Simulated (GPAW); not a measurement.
# Bi₂Te₂Se: electron bands

Bi₂Te₂Se, trigonal, space group R3̄m (No. 166), with a = 4.322 Å and c = 31.757 Å. The plot shows bands calculated in GPAW with the LDA functional (a plane-wave cutoff of 450 eV). Dots are the computed points. Zero is the top of the valence band.

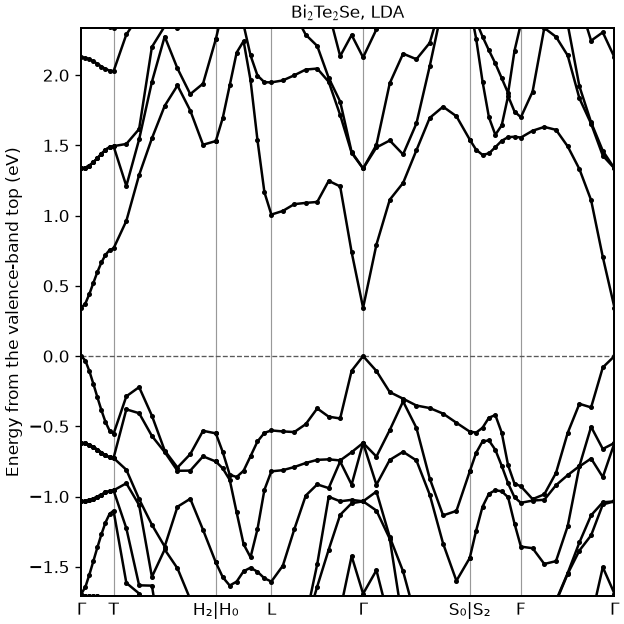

## Read from the plot

1. Where on the path does the valence band peak?
2. Where is the bottom of the conduction band?
3. Is the gap on this path direct, and how large is it?

## Answers

1. At Γ.
2. At Γ.
3. Direct, 0.34 eV.

No spin–orbit coupling is included, which for Bi and Te changes the bands noticeably.

Wall times in the study that this comes from, which may hold more runs than are used here (GPAW, LDA, Bi2Te2Se, 5 atoms, cutoff 450 eV), all on 8 MPI ranks of Intel Xeon 6975P-C (Granite Rapids), shared host:

| run | k-mesh | wall time |
| --- | --- | --- |
| SCF | 6×6×6 | 24 s |
| bands | – | 24 s |

Each time is that of one step. Some steps read the files of earlier runs, which need not all be listed here.
